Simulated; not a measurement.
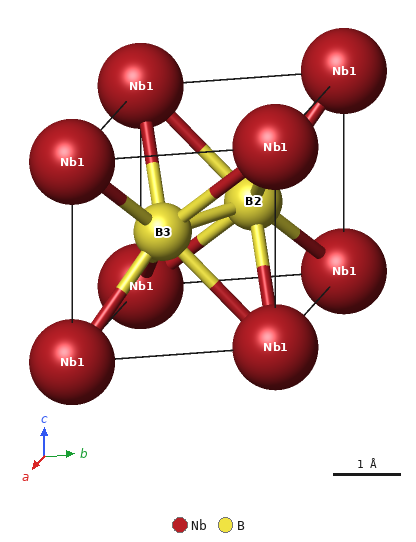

**Figure 1.** The structure (ball-and-stick view of the cell of the calculation, seen at an oblique angle; atoms are numbered from 1 in the order of the input). Near neighbours in the crystal (not all of them lie inside the picture): Nb has 12 B at 2.43 Å; B has 3 B at 1.80 Å and 6 Nb at 2.43 Å.

# Single-point calculation, with input and output: NbB₂

The run: single-point calculation of NbB₂ (P6/mmm, 3 atoms in the cell). Method and program: DFT r2SCAN, scalar-relativistic, plane waves, PAW, no spin polarisation.

The structure derives from an entry of the Crystallography Open Database. Figures and captions count atoms from 1; the log counts them from 0 in places.

**Input file**
```yaml
crystal:
  lattice:
    - [3.1100020477, 0.0, 0.0]
    - [-1.5550010239, 2.6933407792, 0.0]
    - [0.0, 0.0, 3.2700017005]
  atoms:
    - { symbol: Nb, position: [0.0, 0.0, 0.0] }
    - { symbol: B, position: [0.3333333333, 0.6666666667, 0.5] }
    - { symbol: B, position: [0.6666666667, 0.3333333333, 0.5] }
basis:
  ecutwfc: 500
  ecutrho_ratio: 4
kpoints:
  mp_grid: { grid: [12, 12, 10] }
hamiltonian:
  xc: r2scan
scf:
  occupations: { method: gaussian, width: 0.05 }
output:
  forces: true
  stress: true
  eigenvalues: true
```

Run as:
```bash
dft run input.yaml --threads 4 --pin off --max-ram 9216MiB --backend cpu --events-out ev --progress --plain --runs-dir out
```

**The program's output**
```
Engine: dft, x86_64-unknown-linux-gnu
Pseudopotentials: kind: paw
Pseudopotential: Nb, paw, valence charge 13, recommended cutoff 500 eV (meta_gga), Nb.paw
Pseudopotential: B, paw, valence charge 3, recommended cutoff 500 eV (meta_gga), B.paw
Functional definition: r2SCAN
  parameter k0 = 0.174
  parameter k1 = 0.065
  parameter a1 = 4.9479
  exchange = r2scan_x(k0 = k0, k1 = k1, a1 = a1)
  correlation = r2scan_c
Crystal: 3 atoms, lattice volume = 27.391 Å³
Basis set: ecut = 500 eV, 719 PW (Γ), exchange–correlation on 96×96×96 points (64 copies of the dense FFT grid, shifted against one another)
Bands: 14, of which v1, the nominal top of the filled ones, is band 10 counted from 1 (9 counted from 0)
Symmetry: 24 space group operations
Space group: P6/mmm (ITA 191), of the structure as read, at distance tolerance 3.0e-5 Å
k-points: 114 of 1440
Non-local potential: Nb, projectors of the file, l = 0: 3, l = 1: 2, l = 2: 2, l = 3: 1
Non-local potential: B, projectors of the file, l = 0: 2, l = 1: 2, l = 2: 1
PAW form: soft (Blöchl's): semilocal exchange-correlation on the pseudo side does not see the compensation charge
PAW frozen core: Nb, regenerated for the run's functional (the file was generated under x = pbe(κ = 0.804, μ = 0.2195149727645171), c = pbe(β = 0.06672455060314922))
PAW frozen core: B, regenerated for the run's functional (the file was generated under x = pbe(κ = 0.804, μ = 0.2195149727645171), c = pbe(β = 0.06672455060314922))
PAW one-centre angular grid: Nb, 590 points (default); XC on 160 Gauss nodes
PAW one-centre angular grid: B, 302 points (default); XC on 160 Gauss nodes
Initial density: superposition of atomic densities (neutral atoms: chi_scale 0, normalization atom), corrected by the library's trained network
Initial wavefunctions: pseudopotential atomic-orbital guess
Functional: x = r2scan, c = r2scan; τ floored in thin density (d = 2e-4 eV/Å³)
SCF iter   1: F=—  HF=-4878.954794 eV  |F-HF|=—  |Δ(HF+E_count)|=         —  Δρ=7.28e-3  dr2=6.68e-3  dr2_τ=2.73e-1  ethr=1.77e-3  ⟨swp⟩=6.0  Hψ=9099  notcnv=0
preconditioner: auto → none  [metal: Δε(μ)=0.005 eV  Ē_g=10.026 eV  σ=0.050 eV  W_gap=0.06  n_scr=8 (ndim 8)  ℏωp=23.5 eV  f_vac=0.000  D(μ)=1.54/eV (n_scr^D=20)  sad-step TF]
SCF iter   2: F=—  HF=-4878.994659 eV  |F-HF|=—  |Δ(HF+E_count)|=   3.99e-2  Δρ=4.93e-3  dr2=3.06e-3  dr2_τ=1.46e-4  ethr=3.52e-5  ⟨swp⟩=2.0  Hψ=3677  notcnv=0  defer=61
SCF iter   3: F=—  HF=-4878.995141 eV  |F-HF|=—  |Δ(HF+E_count)|=   4.82e-4  Δρ=2.23e-3  dr2=2.54e-3  dr2_τ=1.99e-4  ethr=1.61e-5  ⟨swp⟩=2.0  Hψ=2411  notcnv=0  defer=61
SCF iter   4: F=—  HF=-4878.994477 eV  |F-HF|=—  |Δ(HF+E_count)|=   6.64e-4  Δρ=5.50e-4  dr2=5.46e-5  dr2_τ=1.37e-5  ethr=1.34e-5  ⟨swp⟩=2.1  Hψ=2127  notcnv=0  defer=61
SCF iter   5: F=—  HF=-4878.994482 eV  |F-HF|=—  |Δ(HF+E_count)|=   5.68e-6  Δρ=1.29e-4  dr2=2.67e-6  dr2_τ=6.16e-7  ethr=2.88e-7  ⟨swp⟩=2.3  Hψ=2293  notcnv=0  defer=61
SCF iter   6: F=—  HF=-4878.994484 eV  |F-HF|=—  |Δ(HF+E_count)|=   1.28e-6  Δρ=4.45e-5  dr2=2.68e-7  dr2_τ=6.71e-8  ethr=1.41e-8  ⟨swp⟩=2.4  Hψ=2433  notcnv=0  defer=61
SCF iter   7: F=-4878.994484 eV  HF=-4878.994484 eV  |F-HF|=2.59e-9  |Δ(HF+E_count)|=   4.22e-8  Δρ=5.73e-6  dr2=5.11e-9  dr2_τ=2.14e-9  ethr=5.26e-10  ⟨swp⟩=6.4  Hψ=6467  notcnv=0
SCF 1 converged in 7 iterations: F = -4878.994484 eV  dr2 = 5.11e-9
  greatest PAW one-centre occupation: 1.000 electrons in one spin orbital (limit 2), on the Nb atom at site 0 (counted from 0), in its partial waves of l = 0
```

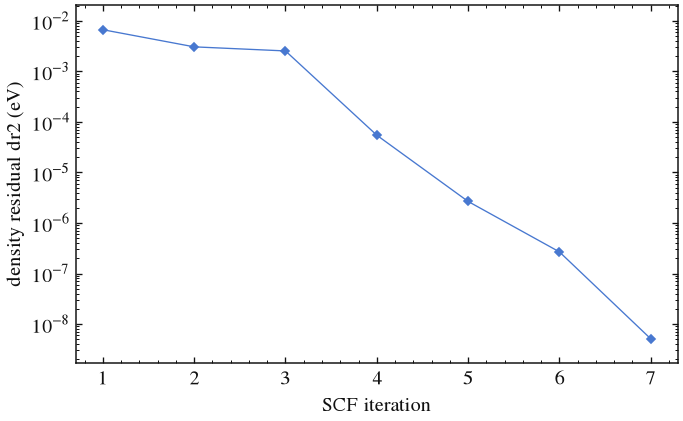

**Figure 2.** Convergence of the self-consistent field: density residual dr2 against the SCF iteration. The residual falls at every step.

```
SCF converged after 7 iterations
Free energy (F): -4878.994484 eV
Harris-Foulkes:  -4878.994484 eV  (|F-HF|=2.59e-9)
Internal energy: -4878.992525 eV  (E = F + TS)
E sigma→0 (E₀):  -4878.993504 eV
Entropy (-TS):   -0.001959 eV (-0.653 meV/atom)
Fermi energy:    18.833709 eV
--- Per-component energies (eV) ---
  E_band       = -28.750545
  E_kinetic    = 497.121240
  E_local      = -698.285782  (includes V_loc(G=0)·N_el)
  E_nonlocal   = 139.665047
  E_hartree    = 225.343072
  E_xc         = -235.421012
  E_vxc        = -323.399295  (∫ρ·V_xc dr)
  E_paw        = -3250.078044  (= ΣΔE_a)
  E_vpaw       = -113.338572  (= ΣTr[D̂ρ^β])
  E_aug_tail   = 0.000002  (compensation charges beyond the density's cutoff)
  E_vtau       = 18.799233  (kinetic-family band-sum trace: ∫τ·v_τ [+ j·A + Jᵃ·Aᵃ] dr)
  E_ewald      = -1557.107733
  E_core_change = -0.229315  (= ΣΔE_core)
  E_smearing   = -0.001959  (= −TS)
  E_closure    = 0.000000  (closes the sum)
  Σ components = -4878.994484   (vs F -4878.994484, Δ=0.00e0)
--- Forces (eV/Å), atoms counted from 1 ---
  atom   1  Nb    -0.00000000    -0.00000000     0.00000000
  atom   2  B     -0.00000000     0.00000000    -0.00000000
  atom   3  B      0.00000000    -0.00000000     0.00000000
  max |Σ_I F_I| component: 7.40e-17 eV/Å
--- Stress (GPa, compression-positive) ---
        1.039571      -0.000000      -0.000000
       -0.000000       1.039571      -0.000000
       -0.000000      -0.000000       6.960180
  P = ⅓ Tr σ = 3.0131 GPa (30.131 kbar)
--- Band table (eV; the first three rows and the last of 114) ---
  k-point 0: bands = ["-38.8503", "-14.3020", "-13.8703", "-13.8703", "3.4876", "14.0827", "14.0827", "14.3436", "15.5317", "20.1365", "20.1365", "22.3129", "22.3129", "22.9577"]
  k-point 1: bands = ["-38.8475", "-14.3451", "-13.8667", "-13.8667", "3.6616", "13.6251", "14.2049", "14.2049", "16.1720", "19.4518", "19.4518", "21.9165", "21.9165", "22.9690"]
  k-point 2: bands = ["-38.8401", "-14.4564", "-13.8574", "-13.8574", "4.1521", "12.4346", "14.5688", "14.5688", "17.2057", "18.3732", "18.3732", "20.9183", "20.9183", "22.9997"]
  k-point 113: bands = ["-38.7156", "-14.5144", "-14.3511", "-14.3511", "7.8415", "7.8415", "12.2684", "14.1079", "14.1079", "21.2820", "23.6652", "23.6652", "24.1346", "24.1346"]
```

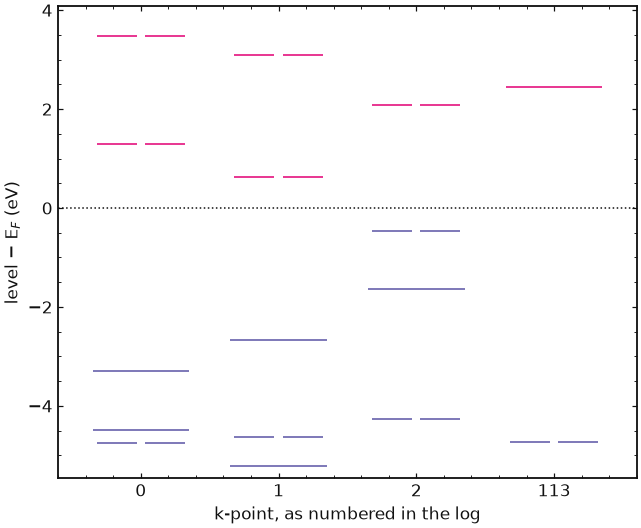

**Figure 3.** Kohn–Sham levels near the Fermi level (dotted) at the few k-points that the log prints; levels within 0.02 eV of each other stand side by side. The system is metallic on the full mesh.

**Results in brief**

```tsv
quantity	value
outcome	converged
space group (tolerance 0.01 Å)	P6/mmm (191)
electrons treated	19
free energy	−4878.9945 eV
Fermi energy	18.834 eV
gap on the k-point mesh	none (metallic)
pressure	3.01 GPa
largest force (length of the vector)	under 0.001 eV/Å
hardware	4 threads of AMD EPYC 7571, 32 GiB of memory available, shared host
wall time	4.9 s (CPU time 11 s)
peak memory	0.47 GiB
```
